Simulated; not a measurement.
# Hf3ZrTe8: properties of a relaxed candidate, part 2 of 2

This session takes a relaxed cell of Hf3ZrTe8 and sets out to see whether it has a gap, which orbitals make up the states near it and how charge is shared and see how the gap depends on the functional.

DFT PBE, scalar-relativistic, plane waves, PAW. The steps go on from the part before.

## Step 3: The same geometry with LDA

The input, input.yaml:

```yaml
crystal:
  lattice:
    - [6.8905000034, 0.0, 0.0023598641]
    - [0.0, 7.9532399189, 0.0]
    - [-0.0009964793, 0.0, 7.1708663982]
  atoms:
    - { symbol: Zr, position: [0.0, 0.5, 0.0] }
    - { symbol: Hf, position: [0.0, 0.0, 0.0] }
    - { symbol: Hf, position: [0.5, 0.7495678917, 0.0] }
    - { symbol: Hf, position: [0.5, 0.2504321083, 0.0] }
    - { symbol: Te, position: [0.1677931093, 0.7515177213, 0.2482236914] }
    - { symbol: Te, position: [0.6645434112, 0.5, 0.2484309934] }
    - { symbol: Te, position: [0.1677931093, 0.2484822787, 0.2482236914] }
    - { symbol: Te, position: [0.66692225, 0.0, 0.2468998811] }
    - { symbol: Te, position: [0.8322068907, 0.7515177213, 0.7517763086] }
    - { symbol: Te, position: [0.3354565888, 0.5, 0.7515690066] }
    - { symbol: Te, position: [0.8322068907, 0.2484822787, 0.7517763086] }
    - { symbol: Te, position: [0.33307775, 0.0, 0.7531001189] }
basis:
  ecutwfc: 420
kpoints:
  mp_grid: { grid: [6, 6, 6] }
  band_path:
    path:
      - [0.0, 0.0, 0.0]
      - [0.0, -0.5, 0.0]
      - [0.0, -0.5, -0.5]
      - [0.0, 0.0, -0.5]
      - [0.0, 0.0, 0.0]
      - [-0.5, 0.0, -0.5]
      - [-0.5, -0.5, -0.5]
      - [0.0, -0.5, 0.0]
      - [-0.5, -0.5, 0.0]
      - [-0.5, 0.0, 0.0]
      - [0.0, 0.0, 0.0]
    npoints: 10
hamiltonian:
  xc: lda
scf:
  occupations: { method: gaussian, width: 0.1 }
  n_extra_bands: 30
output:
  forces: true
  stress: true
  eigenvalues: true
  populations: true
  dos: { projected: true, de: 0.02, nscf_kmesh: { grid: [8, 8, 8] } }
  bader: false
```

Launch:

```
dft run input.yaml --threads 4 --pin off --max-ram 8192MiB --backend cpu --events-out ev --progress --plain --runs-dir out
```

Output:

```text
Warning: RAYON_NUM_THREADS=4 ignored (pool sized by the plan → 4); use --threads N
scf.n_extra_bands = 30 over 109 filled bands (N_el = 218.0): the run solves 139 bands
Engine: dft, x86_64-unknown-linux-gnu
Pseudopotentials: kind: paw
Pseudopotential: Zr, paw, valence charge 12, recommended cutoff 420 eV (normal), Zr.paw
Pseudopotential: Hf, paw, valence charge 26, recommended cutoff 420 eV (normal), Hf.paw
Pseudopotential: Te, paw, valence charge 16, recommended cutoff 420 eV (normal), Te.paw
Functional definition: SPW92
  exchange = slater_x
  correlation = pw_c
Crystal: 12 atoms, lattice volume = 392.976 Å³
Basis set: ecut = 420 eV, 7687 PW (Γ)
Bands: 139, of which v1, the nominal top of the filled ones, is band 109 counted from 1 (108 counted from 0)
Symmetry: 4 space group operations
Space group: P2/m (ITA 10), of the structure as read, at distance tolerance 7.3e-5 Å
k-points: 80 of 216
Non-local potential: Zr, projectors of the file, l = 0: 3, l = 1: 2, l = 2: 2, l = 3: 2
Non-local potential: Hf, projectors of the file, l = 0: 3, l = 1: 2, l = 2: 2, l = 3: 3
Non-local potential: Te, projectors of the file, l = 0: 2, l = 1: 2, l = 2: 2, l = 3: 2
PAW form: soft (Blöchl's): semilocal exchange-correlation on the pseudo side does not see the compensation charge
PAW frozen core: Zr, regenerated for the run's functional, and the local potential with it (the file was generated under x = pbe(κ = 0.804, μ = 0.2195149727645171), c = pbe(β = 0.06672455060314922))
PAW frozen core: Hf, regenerated for the run's functional, and the local potential with it (the file was generated under x = pbe(κ = 0.804, μ = 0.2195149727645171), c = pbe(β = 0.06672455060314922))
PAW frozen core: Te, regenerated for the run's functional, and the local potential with it (the file was generated under x = pbe(κ = 0.804, μ = 0.2195149727645171), c = pbe(β = 0.06672455060314922))
PAW one-centre angular grid: Zr, 590 points (default); XC on 64 Gauss nodes
PAW one-centre angular grid: Hf, 590 points (default); XC on 64 Gauss nodes
PAW one-centre angular grid: Te, 590 points (default); XC on 64 Gauss nodes
Initial density: superposition of atomic densities (neutral atoms: chi_scale 0, normalization atom), corrected by the library's trained network
Initial wavefunctions: pseudopotential atomic-orbital guess
Functional: x = slater, c = lda
SCF iter   1: F=—  HF=-105134.973922 eV  |F-HF|=—  |Δ(HF+E_count)|=         —  Δρ=4.55e-3  dr2=6.02e-2  ethr=1.77e-3  ⟨swp⟩=5.9  Hψ=39803  notcnv=0  defer=217
preconditioner: auto → LDOS  [metal: Δε(μ)=0.018 eV  Ē_g=11.397 eV  σ=0.100 eV  W_gap=0.10  n_scr=90 (ndim 8)  ℏωp=19.3 eV  f_vac=0.106  D(μ)=3.58/eV (n_scr^D=18)  β→1.0]
SCF iter   2: F=—  HF=-105134.968737 eV  |F-HF|=—  |Δ(HF+E_count)|=   5.18e-3  Δρ=1.76e-3  dr2=2.96e-2  ethr=2.76e-5  ⟨swp⟩=2.0  Hψ=21412  notcnv=0  defer=460
SCF iter   3: F=—  HF=-105134.961893 eV  |F-HF|=—  |Δ(HF+E_count)|=   6.84e-3  Δρ=8.50e-4  dr2=1.14e-2  ethr=1.36e-5  ⟨swp⟩=2.0  Hψ=18064  notcnv=0  defer=460
SCF iter   4: F=—  HF=-105134.959771 eV  |F-HF|=—  |Δ(HF+E_count)|=   2.12e-3  Δρ=2.87e-4  dr2=7.44e-4  ethr=5.23e-6  ⟨swp⟩=2.0  Hψ=13480  notcnv=0  defer=460
SCF iter   5: F=—  HF=-105134.959563 eV  |F-HF|=—  |Δ(HF+E_count)|=   2.08e-4  Δρ=6.29e-5  dr2=3.86e-5  ethr=3.41e-7  ⟨swp⟩=3.0  Hψ=18910  notcnv=0  defer=460
SCF iter   6: F=—  HF=-105134.959807 eV  |F-HF|=—  |Δ(HF+E_count)|=   2.44e-4  Δρ=1.59e-5  dr2=8.38e-7  ethr=1.77e-8  ⟨swp⟩=2.0  Hψ=17765  notcnv=0  defer=373
SCF iter   7: F=-105134.959807 eV  HF=-105134.959807 eV  |F-HF|=5.26e-8  |Δ(HF+E_count)|=   3.16e-7  Δρ=5.63e-6  dr2=8.15e-8  ethr=4.59e-11  ⟨swp⟩=12.0  Hψ=60538  notcnv=0
SCF 1 converged in 7 iterations: F = -105134.959807 eV  dr2 = 8.15e-8
NSCF: frozen V_eff on 101 k-points
NSCF: frozen V_eff on 170 k-points
SCF converged after 7 iterations
Free energy (F): -105134.959807 eV
Harris-Foulkes:  -105134.959807 eV  (|F-HF|=5.26e-8)
Internal energy: -105134.942357 eV  (E = F + TS)
E sigma→0 (E₀):  -105134.951082 eV
Entropy (-TS):   -0.017450 eV (-1.454 meV/atom)
Fermi energy:    9.342888 eV
--- Per-component energies (eV) ---
  E_band       = -2903.706052
  E_kinetic    = 3044.091462
  E_local      = -36606.337505  (includes V_loc(G=0)·N_el)
  E_nonlocal   = -6052.353736
  E_hartree    = 18712.797287
  E_xc         = -2037.885843
  E_vxc        = -1821.684349  (∫ρ·V_xc dr)
  E_paw        = -58984.195658  (= ΣΔE_a)
  E_vpaw       = 1106.979954  (= ΣTr[D̂ρ^β])
  E_aug_tail   = -0.001611  (compensation charges beyond the density's cutoff)
  E_ewald      = -23224.228172
  E_core_change = 13.171418  (= ΣΔE_core)
  E_smearing   = -0.017450  (= −TS)
  E_closure    = -0.000000  (closes the sum)
  Σ components = -105134.959807   (vs F -105134.959807, Δ=0.00e0)
--- Forces (eV/Å), atoms counted from 1 ---
  atom   1  Zr     0.00000000     0.00000000    -0.00000000
  atom   2  Hf     0.00000000     0.00000000     0.00000000
  atom   3  Hf     0.00000000    -0.00096160     0.00000000
  atom   4  Hf     0.00000000     0.00096160     0.00000000
  atom   5  Te     0.01469881     0.02355726    -0.40941790
  atom   6  Te    -0.02925909     0.00000000    -0.40969134
  atom   7  Te     0.01469881    -0.02355726    -0.40941790
  atom   8  Te     0.00053471     0.00000000    -0.42729165
  atom   9  Te    -0.01469881     0.02355726     0.40941790
  atom  10  Te     0.02925909    -0.00000000     0.40969134
  atom  11  Te    -0.01469881    -0.02355726     0.40941790
  atom  12  Te    -0.00053471    -0.00000000     0.42729165
  max |Σ_I F_I| component: 1.11e-16 eV/Å
--- Stress (GPa, compression-positive) ---
       -4.191072      -0.000000       0.002746
       -0.000000      -4.221485       0.000000
        0.002747       0.000000      -4.220209
  P = ⅓ Tr σ = -4.2109 GPa (-42.109 kbar)
--- Band table (eV; the first three rows and the last of 80) ---
  k-point 0: bands = ["-53.5226", "-53.5219", "-53.5123", "-40.2406", "-26.8928", "-26.8922", "-26.8915", "-26.8909", "-26.8890", "-26.8888", "-26.8887", "-26.8882", "-26.8879", "-26.8876", "-26.8871", "-26.8869", "-26.8862", "-26.8855", "-26.8851", "-26.8838", "-26.8738", "-26.8734", "-26.8732", "-26.8726", "-26.8725", "-26.8720", "-26.8716", "-26.8712", "-26.8710", "-26.8710", "-26.8709", "-26.8708", "-26.8704", "-26.8700", "-26.8697", "-26.8688", "-26.8635", "-26.8628", "-26.8605", "-26.8603", "-26.8592", "-26.8589", "-26.8588", "-26.8586", "-22.1820", "-22.1777", "-22.1507", "-22.1471", "-22.1317", "-22.1289", "-22.1190", "-22.1061", "-22.0976", "-18.3072", "-18.3071", "-18.2715", "-3.5719", "-3.5672", "-3.5619", "-3.5592", "-3.5585", "-3.5493", "-3.5478", "-3.5429", "-3.5413", "-3.5406", "-3.5391", "-3.5387", "-3.5386", "-3.5370", "-3.5322", "-3.5316", "-3.5299", "-3.5286", "-3.5269", "-3.5254", "-3.5248", "-2.6223", "-1.4705", "-1.3437", "-1.3305", "-1.3103", "-1.1638", "-1.1585", "-1.1505", "4.4513", "4.5640", "5.1338", "5.3701", "5.9087", "5.9301", "5.9841", "6.4343", "6.4749", "6.6384", "6.6961", "6.7866", "7.0236", "7.0683", "7.1245", "7.2579", "7.3238", "7.3303", "7.6594", "7.7202", "8.2567", "9.0459", "9.4053", "9.7627", "9.7690", "10.0351", "10.1603", "10.1663", "10.5840", "10.7174", "11.1632", "11.3197", "11.5271", "11.5998", "11.6902", "11.7633", "12.2062", "12.4372", "12.6186", "13.1274", "13.2176", "13.3058", "13.5221", "13.6364", "13.7420", "13.8136", "13.8713", "13.9352", "14.0455", "15.0759", "16.1272", "16.1437", "16.1776", "16.5855"]
  k-point 1: bands = ["-53.5226", "-53.5219", "-53.5123", "-40.2406", "-26.8929", "-26.8923", "-26.8916", "-26.8909", "-26.8890", "-26.8887", "-26.8886", "-26.8882", "-26.8878", "-26.8875", "-26.8871", "-26.8869", "-26.8862", "-26.8854", "-26.8851", "-26.8839", "-26.8738", "-26.8734", "-26.8732", "-26.8726", "-26.8725", "-26.8720", "-26.8716", "-26.8713", "-26.8710", "-26.8710", "-26.8709", "-26.8707", "-26.8704", "-26.8701", "-26.8697", "-26.8689", "-26.8635", "-26.8629", "-26.8605", "-26.8603", "-26.8592", "-26.8589", "-26.8588", "-26.8587", "-22.1820", "-22.1777", "-22.1507", "-22.1471", "-22.1317", "-22.1289", "-22.1190", "-22.1061", "-22.0976", "-18.3072", "-18.3071", "-18.2715", "-3.5719", "-3.5672", "-3.5619", "-3.5592", "-3.5585", "-3.5493", "-3.5479", "-3.5429", "-3.5413", "-3.5407", "-3.5390", "-3.5387", "-3.5386", "-3.5370", "-3.5322", "-3.5316", "-3.5299", "-3.5286", "-3.5269", "-3.5254", "-3.5248", "-2.5863", "-1.5331", "-1.3529", "-1.3191", "-1.3121", "-1.1734", "-1.1700", "-1.1261", "4.4755", "4.6971", "5.1229", "5.3588", "5.8024", "5.8253", "5.8441", "6.5228", "6.5617", "6.7269", "6.7726", "6.7743", "7.0323", "7.0755", "7.2256", "7.3313", "7.3377", "7.3819", "7.6517", "7.7054", "8.3134", "8.4935", "9.3773", "9.7323", "9.7386", "10.1561", "10.1600", "10.2665", "10.5781", "10.6693", "11.0712", "11.1825", "11.5341", "11.5932", "11.6981", "11.7729", "12.2788", "12.4636", "12.6307", "13.1838", "13.2788", "13.5026", "13.6023", "13.6543", "13.7633", "13.9288", "14.0421", "14.0665", "14.2997", "14.6503", "15.4175", "15.5221", "16.0862", "16.5226"]
  k-point 2: bands = ["-53.5226", "-53.5219", "-53.5123", "-40.2406", "-26.8930", "-26.8923", "-26.8917", "-26.8911", "-26.8891", "-26.8886", "-26.8885", "-26.8883", "-26.8877", "-26.8874", "-26.8871", "-26.8869", "-26.8861", "-26.8853", "-26.8851", "-26.8840", "-26.8737", "-26.8735", "-26.8732", "-26.8725", "-26.8725", "-26.8719", "-26.8716", "-26.8714", "-26.8709", "-26.8709", "-26.8708", "-26.8706", "-26.8705", "-26.8702", "-26.8697", "-26.8690", "-26.8633", "-26.8630", "-26.8604", "-26.8603", "-26.8591", "-26.8588", "-26.8588", "-26.8587", "-22.1820", "-22.1777", "-22.1507", "-22.1471", "-22.1317", "-22.1289", "-22.1190", "-22.1061", "-22.0976", "-18.3072", "-18.3071", "-18.2716", "-3.5720", "-3.5672", "-3.5619", "-3.5593", "-3.5585", "-3.5493", "-3.5480", "-3.5427", "-3.5413", "-3.5407", "-3.5390", "-3.5387", "-3.5386", "-3.5371", "-3.5322", "-3.5316", "-3.5299", "-3.5286", "-3.5269", "-3.5253", "-3.5248", "-2.5003", "-1.6704", "-1.3810", "-1.2879", "-1.2871", "-1.2034", "-1.2015", "-1.0855", "4.4598", "5.0894", "5.1005", "5.3623", "5.6436", "5.6657", "5.6933", "6.5852", "6.6119", "6.7814", "6.9292", "6.9546", "7.1052", "7.1078", "7.1685", "7.3465", "7.3527", "7.6191", "7.6216", "7.6628", "7.8205", "8.4209", "9.2805", "9.6731", "9.6793", "10.1469", "10.1540", "10.4096", "10.6074", "10.6104", "10.8569", "10.9255", "11.5420", "11.5864", "11.7102", "11.7832", "12.4138", "12.5800", "12.7469", "13.2187", "13.4096", "13.4652", "13.6890", "13.7400", "13.8215", "14.0019", "14.2180", "14.5789", "14.6814", "14.8713", "14.8989", "15.1028", "15.2676", "16.0091"]
  k-point 79: bands = ["-53.5222", "-53.5222", "-53.5123", "-40.2406", "-26.8920", "-26.8917", "-26.8913", "-26.8900", "-26.8894", "-26.8893", "-26.8888", "-26.8886", "-26.8885", "-26.8872", "-26.8870", "-26.8867", "-26.8858", "-26.8854", "-26.8851", "-26.8850", "-26.8740", "-26.8733", "-26.8731", "-26.8731", "-26.8720", "-26.8717", "-26.8717", "-26.8713", "-26.8712", "-26.8712", "-26.8710", "-26.8705", "-26.8702", "-26.8701", "-26.8698", "-26.8691", "-26.8627", "-26.8625", "-26.8599", "-26.8597", "-26.8596", "-26.8593", "-26.8593", "-26.8592", "-22.1707", "-22.1665", "-22.1584", "-22.1538", "-22.1361", "-22.1323", "-22.1113", "-22.1113", "-22.1005", "-18.3075", "-18.3073", "-18.2716", "-3.5691", "-3.5691", "-3.5597", "-3.5596", "-3.5596", "-3.5506", "-3.5415", "-3.5411", "-3.5402", "-3.5401", "-3.5400", "-3.5397", "-3.5386", "-3.5379", "-3.5373", "-3.5368", "-3.5300", "-3.5297", "-3.5271", "-3.5250", "-3.5227", "-1.6269", "-1.6137", "-1.6099", "-1.5083", "-1.4023", "-1.4001", "-1.3956", "-1.3751", "5.3786", "5.3790", "5.3905", "5.6073", "5.6987", "5.7345", "5.7364", "5.8191", "6.8748", "6.9044", "6.9149", "6.9211", "7.1625", "7.1759", "7.1990", "7.2001", "7.6849", "7.6960", "7.7478", "7.7577", "7.9337", "7.9370", "7.9399", "8.0276", "9.9755", "10.0714", "10.1648", "10.1701", "10.7530", "11.0360", "11.0381", "11.0429", "11.6423", "11.7044", "11.8133", "11.8285", "12.4021", "12.4888", "12.6449", "12.6541", "12.9427", "13.0779", "13.1823", "13.1894", "14.4227", "14.4490", "14.4633", "14.9445", "15.2132", "15.2153", "15.2348", "15.2785", "16.3669", "16.4162"]
--- Löwdin populations: 12 sites ---
  site symbol       q [e]
     0     Zr     11.5287
     1     Hf     25.6060
     2     Hf     25.6035
     3     Hf     25.6035
     4     Te     16.1347
     5     Te     16.1357
     6     Te     16.1347
     7     Te     16.1232
     8     Te     16.1347
     9     Te     16.1357
    10     Te     16.1347
    11     Te     16.1232
  spilling = 0.002759 (of n_electrons = 218.000000)
```

Wall time 3.5 min (4 threads of Intel Xeon Platinum 8259CL at 2.50GHz (Skylake/Cascade Lake), shared host); peak memory 5.6 GiB.

By site:

```
atom  Löwdin electrons
 Zr1             11.53
 Hf2             25.61
 Hf3             25.60
 Hf4             25.60
 Te5             16.13
 Te6             16.14
 Te7             16.13
 Te8             16.12
 Te9             16.13
Te10             16.14
Te11             16.13
Te12             16.12
```

The Löwdin counts miss 0.60 of the 218 electrons, which the atomic orbitals do not span, so they are no charges.

From bands.tsv, the levels nearest the Fermi level at the path's corners, in eV from the Fermi level:

```tsv
point	band 106	band 107	band 108	band 109	band 110	band 111	band 112	band 113
Γ	-1.09	-0.30	0.06	0.42	0.43	0.69	0.82	0.82
Z	-1.13	-1.12	-0.46	-0.44	0.65	0.80	1.30	1.42
D	-1.36	-1.33	-1.04	-1.03	0.88	1.03	1.04	1.18
B	-1.29	-0.87	-0.15	0.30	0.31	0.80	0.81	1.10
Γ	-1.09	-0.30	0.06	0.42	0.43	0.69	0.82	0.82
A	-0.89	-0.86	-0.81	-0.77	-0.15	-0.14	0.33	0.42
E	-1.41	-1.41	-1.40	-1.31	0.63	0.73	0.82	0.83
Z	-1.13	-1.12	-0.46	-0.44	0.65	0.80	1.30	1.42
C2	-1.17	-1.16	-1.15	-1.11	0.67	0.70	0.82	0.83
Y2	-0.84	-0.81	-0.79	-0.76	0.04	0.08	0.31	0.40
Γ	-1.09	-0.30	0.06	0.42	0.43	0.69	0.82	0.82
```

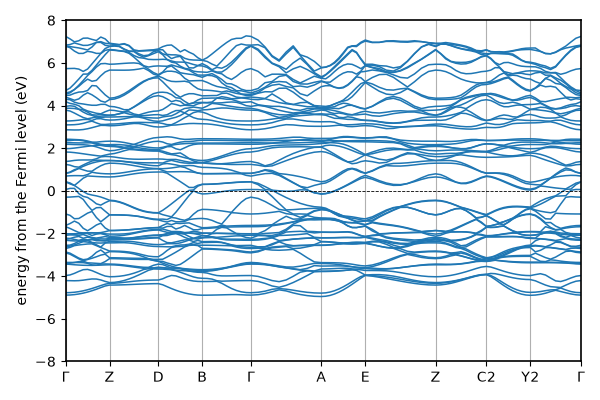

Bands along the path. Deeper bands lie below the window drawn.

Counts of states by energy window (eV from the Fermi level), total and by projection:

| from | to | total | Zr 4d | Hf 5d | Te 5p |
| --- | --- | --- | --- | --- | --- |
| -5 | -4 | 5.60 | 0.22 | 0.68 | 3.48 |
| -4 | -3 | 10.11 | 0.41 | 1.35 | 7.49 |
| -3 | -2 | 15.89 | 1.20 | 3.41 | 10.60 |
| -2 | -1 | 12.55 | 0.62 | 1.82 | 9.54 |
| -1 | 0 | 3.82 | 0.24 | 0.58 | 2.87 |
| 0 | 1 | 6.56 | 1.69 | 3.18 | 1.35 |
| 1 | 2 | 8.62 | 1.76 | 4.33 | 2.13 |
| 2 | 3 | 9.59 | 1.47 | 6.05 | 1.26 |
| 3 | 4 | 11.77 | 1.42 | 3.91 | 3.75 |
| 4 | 5 | 7.61 | 0.26 | 1.77 | 1.89 |

The solved bands begin to run out at 5.8 eV, so nothing above is shown.

A further 170 or so states lie below the table's range.

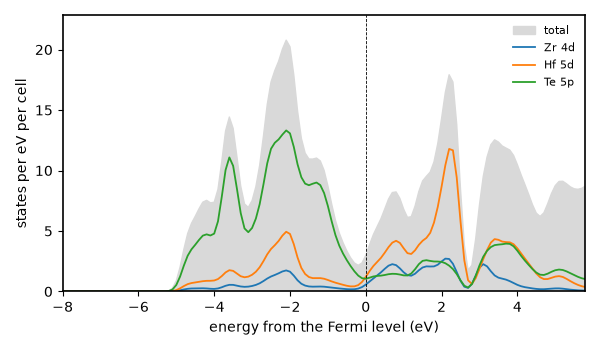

Total and projected density of states, smoothed over about 0.40 eV.

## Step 4: Comparison of the levels of theory

```
level  gap (eV)  pressure (GPa)  CPU time  against the first
  PBE      0.00             0.0    14 min                × 1
  LDA      0.00            -4.2    14 min             × 0.99
```

All at the geometry relaxed with the first.

## Step 5: Outcome

What follows sums up all 2 parts.

```
                       quantity                 value
                            gap          none (metal)
      states at the Fermi level  2.22 per eV per cell
                      gap (LDA)          none (metal)
states at the Fermi level (LDA)  2.45 per eV per cell
```

In words: It comes out metallic. Of the projected weight within 0.25 eV of the Fermi level, the largest part is Hf 5d (40 %) and Te 5p (37 %). All levels find a metal. At this fixed cell LDA gives -4.2 GPa, so it would relax to a smaller volume. These runs have no spin-orbit coupling; with Hf, Te it would split and shift bands.
